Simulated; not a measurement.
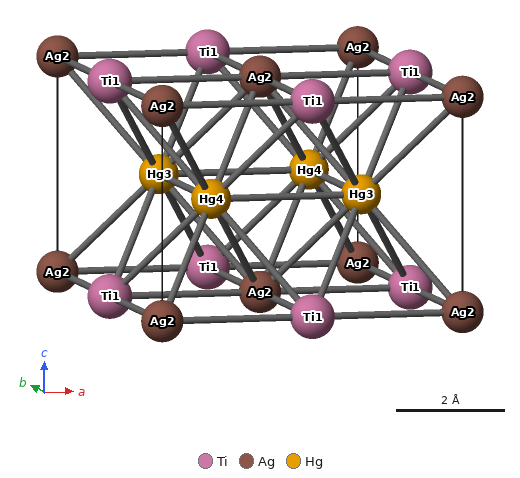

The input geometry (ball-and-stick view of the cell 2 times as large as that of the calculation, set on its symmetry axes, seen slightly off an axis; atoms are numbered from 1 in the order of the input). An atom can appear more than once, as a periodic image.

**Field-gradient calculation, with input and output: TiAgHg₂**

The run: field-gradient calculation of TiAgHg₂ (C2/m, 4 atoms in the cell). Method and program: DFT, PBEsol, PAW with the program's default frozen-core files, scalar-relativistic, no spin polarisation.

The structure derives from an entry of the Crystallography Open Database. It belongs to a series of runs on one base structure; here: equal xy, yz and zx shear strains of +2 %, PAW files. Figures and captions count atoms from 1; the log counts them from 0 in places.

Input:
```yaml
crystal:
  lattice:
    - [4.15, 0.0415, 0.0415]
    - [0.0415, 4.15, 0.0415]
    - [0.0406, 0.0406, 4.06]
  atoms:
    - { symbol: Ti, position: [0.5, 0.5, 0.0] }
    - { symbol: Ag, position: [0.0, 0.0, 0.0] }
    - { symbol: Hg, position: [0.0, 0.5, 0.5] }
    - { symbol: Hg, position: [0.5, 0.0, 0.5] }
kpoints:
  mp_grid: { grid: [8, 8, 8] }
scf:
  occupations: { method: fermi_dirac, width: 0.03 }
hamiltonian:
  xc: pbesol
  pseudopotentials: { kind: paw }
output:
  forces: true
  stress: true
  eigenvalues: true
  efg: { contact_densities: true }
  write_density: true
  write_potential: true
  elf: true
  volumetric_format: npy
```

Launched with:
```bash
dft run input.yaml --threads 1 --pin off --max-ram 4096MiB --backend cpu --events-out ev --progress --plain --runs-dir out
```

Output:
```
Ag, Hg: output.efg is read without spin–orbit coupling, which moves field gradients at and beside such atoms by some per cent and up to a factor of two; PAW files take it under magnetization.noncollinear and magnetization.spin_orbit
Engine: dft, x86_64-unknown-linux-gnu
Pseudopotentials: kind: paw
Pseudopotential: Ti, paw, valence charge 12, recommended cutoff 420 eV (normal), Ti.paw
Pseudopotential: Ag, paw, valence charge 19, recommended cutoff 420 eV (normal), Ag.paw
Pseudopotential: Hg, paw, valence charge 20, recommended cutoff 420 eV (normal), Hg.paw
Functional definition: PBEsol
  exchange = pbesol_x
  correlation = pbesol_c
Crystal: 4 atoms, lattice volume = 69.903 Å³
Basis set: ecut = 420 eV, 1359 PW (Γ), exchange–correlation on 60×60×60 points (8 copies of the dense FFT grid, shifted against one another)
Bands: 43, of which v1, the nominal top of the filled ones, is band 36 counted from 1 (35 counted from 0)
Symmetry: 4 space group operations
Space group: C2/m (ITA 12), of the structure as read, at distance tolerance 4.1e-5 Å
k-points: 150 of 512
Non-local potential: Ti, projectors of the file, l = 0: 3, l = 1: 2, l = 2: 3, l = 3: 1
Non-local potential: Ag, projectors of the file, l = 0: 3, l = 1: 2, l = 2: 2, l = 3: 1
Non-local potential: Hg, projectors of the file, l = 0: 3, l = 1: 2, l = 2: 2, l = 3: 1
PAW form: soft (Blöchl's): semilocal exchange-correlation on the pseudo side does not see the compensation charge
PAW frozen core: Ti, regenerated for the run's functional, and the local potential with it (the file was generated under x = pbe(κ = 0.804, μ = 0.2195149727645171), c = pbe(β = 0.06672455060314922))
PAW frozen core: Ag, regenerated for the run's functional, and the local potential with it (the file was generated under x = pbe(κ = 0.804, μ = 0.2195149727645171), c = pbe(β = 0.06672455060314922))
PAW frozen core: Hg, regenerated for the run's functional, and the local potential with it (the file was generated under x = pbe(κ = 0.804, μ = 0.2195149727645171), c = pbe(β = 0.06672455060314922))
PAW one-centre angular grid: Ti, 590 points (default); XC on 64 Gauss nodes
PAW one-centre angular grid: Ag, 590 points (default); XC on 64 Gauss nodes
PAW one-centre angular grid: Hg, 590 points (default); XC on 64 Gauss nodes
Initial density: superposition of atomic densities (neutral atoms: chi_scale 0, normalization atom), corrected by the library's trained network
Initial wavefunctions: pseudopotential atomic-orbital guess
Functional: x = pbesol(κ = 0.804, μ = 0.12345679012345678), c = pbesol(β = 0.046)
SCF iter   1: F=—  HF=-37331.967240 eV  |F-HF|=—  |Δ(HF+E_count)|=         —  Δρ=1.27e-2  dr2=1.52e-1  ethr=1.77e-3  ⟨swp⟩=5.4  Hψ=20146  notcnv=0  defer=38
preconditioner: auto → Kerker (q_TF=auto, 2.735 Å⁻¹)  [metal: Δε(μ)=0.013 eV  Ē_g=8.912 eV  σ=0.030 eV  W_gap=0.11  n_scr=26 (ndim 8)  ℏωp=27.7 eV  f_vac=0.000  D(μ)=4.43/eV (n_scr^D=40)]
SCF iter   2: F=—  HF=-37331.950244 eV  |F-HF|=—  |Δ(HF+E_count)|=   1.70e-2  Δρ=6.68e-3  dr2=4.99e-2  ethr=2.14e-4  ⟨swp⟩=2.0  Hψ=8439  notcnv=0  defer=225
SCF iter   3: F=—  HF=-37331.942550 eV  |F-HF|=—  |Δ(HF+E_count)|=   7.69e-3  Δρ=9.56e-4  dr2=1.54e-3  ethr=7.03e-5  ⟨swp⟩=2.0  Hψ=7330  notcnv=0  defer=229
SCF iter   4: F=—  HF=-37331.942352 eV  |F-HF|=—  |Δ(HF+E_count)|=   1.98e-4  Δρ=3.39e-4  dr2=1.34e-4  ethr=2.17e-6  ⟨swp⟩=2.0  Hψ=7619  notcnv=0  defer=229
SCF iter   5: F=—  HF=-37331.942321 eV  |F-HF|=—  |Δ(HF+E_count)|=   3.16e-5  Δρ=9.81e-5  dr2=1.28e-5  ethr=1.89e-7  ⟨swp⟩=2.0  Hψ=8449  notcnv=0  defer=229
SCF iter   6: F=—  HF=-37331.942295 eV  |F-HF|=—  |Δ(HF+E_count)|=   2.57e-5  Δρ=3.03e-5  dr2=9.44e-7  ethr=1.81e-8  ⟨swp⟩=2.1  Hψ=9095  notcnv=0  defer=229
SCF iter   7: F=-37331.942295 eV  HF=-37331.942295 eV  |F-HF|=2.29e-8  |Δ(HF+E_count)|=   2.03e-7  Δρ=8.80e-6  dr2=5.51e-8  ethr=1.41e-10  ⟨swp⟩=12.4  Hψ=39935  notcnv=0
SCF 1 converged in 7 iterations: F = -37331.942295 eV  dr2 = 5.51e-8
  greatest PAW one-centre occupation: 1.001 electrons in one spin orbital (limit 2), on the Ag atom at site 1 (counted from 0), in its partial waves of l = 0
SCF converged after 7 iterations
Free energy (F): -37331.942295 eV
Harris-Foulkes:  -37331.942295 eV  (|F-HF|=2.29e-8)
Internal energy: -37331.927433 eV  (E = F + TS)
E sigma→0 (E₀):  -37331.934864 eV
Entropy (-TS):   -0.014862 eV (-3.715 meV/atom)
Fermi energy:    18.328081 eV
--- Per-component energies (eV) ---
  E_band       = -982.915179
  E_kinetic    = 2012.040325
  E_local      = -7379.699288  (includes V_loc(G=0)·N_el)
  E_nonlocal   = 240.283598
  E_hartree    = 3246.769400
  E_xc         = -722.997397
  E_vxc        = -885.649883  (∫ρ·V_xc dr)
  E_paw        = -24454.995746  (= ΣΔE_a)
  E_vpaw       = -1463.426564  (= ΣTr[D̂ρ^β])
  E_aug_tail   = 0.002234  (compensation charges beyond the density's cutoff)
  E_ewald      = -10274.449985
  E_core_change = 1.119426  (= ΣΔE_core)
  E_smearing   = -0.014862  (= −TS)
  E_closure    = 0.000000  (closes the sum)
  Σ components = -37331.942295   (vs F -37331.942295, Δ=0.00e0)
--- Forces (eV/Å), atoms counted from 1 ---
  atom   1  Ti     0.00000000     0.00000000    -0.00000000
  atom   2  Ag     0.00000000     0.00000000    -0.00000000
  atom   3  Hg     0.00000000     0.00000000     0.00000000
  atom   4  Hg     0.00000000     0.00000000    -0.00000000
  max |Σ_I F_I| component: 3.79e-29 eV/Å
--- Stress (GPa, compression-positive) ---
        8.288053      -1.332097      -1.401308
       -1.332097       8.288053      -1.401308
       -1.401308      -1.401308       6.483514
  P = ⅓ Tr σ = 7.6865 GPa (76.865 kbar)
--- PAW observables at the nuclei: V_zz in 10²¹ V/m², potentials from the cell's mean, atoms counted from 1 ---
  atom   1  Ti V_zz =    -0.887299   η = 0.8381   by run symmetry: allowed
            electrostatic potential = -2537.429807 V   contact ρ = 56633.891980 e/Å³
  atom   2  Ag V_zz =    +1.454827   η = 0.5186   by run symmetry: allowed
            electrostatic potential = -7484.893329 V   contact ρ = 947017.158101 e/Å³
  atom   3  Hg V_zz =   +14.625017   η = 0.3840   by run symmetry: allowed
            electrostatic potential = -16798.368832 V   contact ρ = 14111744.815218 e/Å³
  atom   4  Hg V_zz =   +14.625017   η = 0.3840   by run symmetry: allowed
            electrostatic potential = -16798.368832 V   contact ρ = 14111744.815218 e/Å³
--- Band table (eV; the first three rows and the last of 150) ---
  k-point 0: bands = ["-97.0732", "-97.0693", "-73.8674", "-45.4898", "-45.4763", "-45.4582", "-45.4462", "-45.4126", "-45.4094", "-38.6977", "-37.3935", "-37.3764", "-37.3370", "-15.0864", "-15.0820", "-15.0286", "8.3884", "9.4625", "9.5375", "9.9221", "10.0175", "10.0761", "10.5094", "11.2534", "11.3536", "11.9745", "12.7565", "13.4839", "13.8479", "13.9483", "14.5356", "14.5566", "18.1614", "18.4375", "18.5006", "18.7017", "18.9126", "19.8097", "19.8173", "19.8280", "22.3495", "24.3665", "25.7261"]
  k-point 1: bands = ["-97.0732", "-97.0693", "-73.8674", "-45.4897", "-45.4762", "-45.4582", "-45.4463", "-45.4126", "-45.4094", "-38.6975", "-37.3936", "-37.3764", "-37.3372", "-15.0866", "-15.0822", "-15.0310", "8.5172", "9.5063", "9.5560", "10.0127", "10.0602", "10.1211", "10.6276", "11.2732", "11.3710", "11.9792", "12.7567", "13.4547", "13.7656", "13.8842", "14.3161", "14.3362", "17.5000", "18.1829", "18.3839", "18.4370", "19.2610", "19.8099", "20.1412", "20.1471", "22.0236", "25.1240", "26.0684"]
  k-point 2: bands = ["-97.0732", "-97.0693", "-73.8674", "-45.4897", "-45.4762", "-45.4584", "-45.4465", "-45.4126", "-45.4094", "-38.6971", "-37.3936", "-37.3765", "-37.3377", "-15.0871", "-15.0828", "-15.0370", "8.8387", "9.5992", "9.6171", "10.1694", "10.2392", "10.3232", "10.9564", "11.3260", "11.4175", "11.9909", "12.7574", "13.3829", "13.5225", "13.6815", "13.8358", "13.8577", "15.8053", "18.1850", "18.2402", "18.2585", "19.3308", "19.7762", "21.0051", "21.0330", "21.3177", "25.4734", "26.1987"]
  k-point 149: bands = ["-97.0716", "-97.0709", "-73.8674", "-45.5030", "-45.4625", "-45.4544", "-45.4527", "-45.4295", "-45.3929", "-38.6966", "-37.3940", "-37.3769", "-37.3377", "-15.0928", "-15.0888", "-15.0384", "9.5706", "9.7277", "9.7378", "9.7838", "10.9292", "11.0385", "11.2363", "11.2468", "11.3472", "11.4518", "13.5122", "13.5980", "13.6447", "13.7641", "14.3061", "16.2100", "16.5024", "16.6624", "16.8637", "17.0156", "17.1479", "18.0366", "19.7191", "19.7602", "21.3380", "21.4193", "22.7033"]
```

File v_z.tsv:
```
# z_ang	v_es[eV]	v_tot[eV]
# format = dft-planar-average/11
# xc	pbesol
# density_cutoff_ev	1680
# datasets	Ti=:simpson_from_first_knot:soft:shift=-797321	Ag=:simpson_from_first_knot:soft:shift=-955930	Hg=:simpson_from_first_knot:soft:shift=-1128775
# lattice	4.150000000	0.041500000	0.041500000
# lattice	0.041500000	4.150000000	0.041500000
# lattice	0.040600000	0.040600000	4.060000000
# sites	4
# site	22	2.095750000	2.095750000	0.041500000
# site	47	0.000000000	0.000000000	0.000000000
# site	80	0.041050000	2.095300000	2.050750000
# site	80	2.095300000	0.041050000	2.050750000
0.000000	7.529199e0	-5.524948e0
0.135347	7.833695e0	-5.120811e0
0.270694	8.714526e0	-3.948246e0
0.406041	1.009175e1	-2.118549e0
0.541387	1.181367e1	1.544171e-1
0.676734	1.364768e1	2.550192e0
0.812081	1.525429e1	4.597943e0
0.947428	1.618623e1	5.690550e0
1.082775	1.588037e1	5.166538e0
1.218122	1.421033e1	2.958993e0
1.353469	1.171835e1	-2.433618e-1
1.488816	9.109547e0	-3.636392e0
1.624162	6.918024e0	-6.589226e0
1.759509	5.364848e0	-8.771618e0
1.894856	4.470794e0	-1.007796e1
2.030203	4.180847e0	-1.050972e1
2.165550	4.470794e0	-1.007796e1
2.300897	5.364848e0	-8.771618e0
2.436244	6.918024e0	-6.589226e0
2.571590	9.109547e0	-3.636392e0
2.706937	1.171835e1	-2.433618e-1
2.842284	1.421033e1	2.958993e0
2.977631	1.588037e1	5.166538e0
3.112978	1.618623e1	5.690550e0
3.248325	1.525429e1	4.597943e0
3.383672	1.364768e1	2.550192e0
3.519019	1.181367e1	1.544171e-1
3.654365	1.009175e1	-2.118549e0
3.789712	8.714526e0	-3.948246e0
3.925059	7.833695e0	-5.120811e0
```

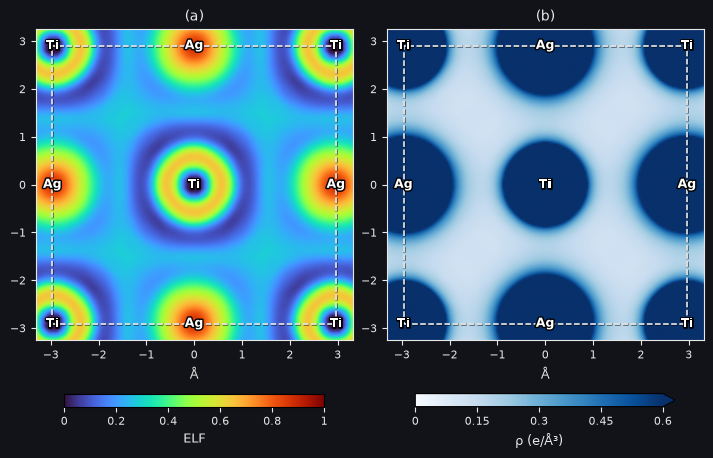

(a) electron localisation function; (b) valence pseudo-density on the (001) plane of the conventional cell. Ti–Ag (2.91 Å): the density is about 0.2 e/Å³ at the midpoint; the ELF is about 0.25 at the midpoint; no localised pair between them. Away from the nuclei the density in this plane falls to 0.12 e/Å³ at its lowest. The strong features right at Ti and Ag lie inside the PAW spheres (semicore, d or f shells) and say nothing about bonding. Core electrons are frozen (PAW), so the fields are smoothed inside the atomic spheres.

Results in brief:

```json
{"quantity": "outcome", "value": "converged"}
{"quantity": "space group (tolerance 0.01 Å)", "value": "C2/m (12)"}
{"quantity": "electrons treated", "value": "71"}
{"quantity": "free energy", "value": "−37331.9423 eV"}
{"quantity": "Fermi energy", "value": "18.328 eV"}
{"quantity": "pressure", "value": "7.69 GPa"}
{"quantity": "field gradient V_zz (10²¹ V/m²)", "value": "Ti −0.89, Ag 1.45, Hg 14.63, Hg 14.63"}
{"quantity": "largest force (length of the vector)", "value": "under 0.001 eV/Å"}
{"quantity": "hardware", "value": "1 thread of AMD EPYC (Zen 3), 32 GiB of memory available, shared host"}
{"quantity": "wall time", "value": "21 s"}
{"quantity": "peak memory", "value": "0.7 GiB"}
```

Notes:

The program warns: the field gradients leave out spin–orbit coupling. Spin–orbit coupling is left out, which matters for Hg. The cell is under a pressure of 7.7 GPa at this level, so it is not at its equilibrium volume.
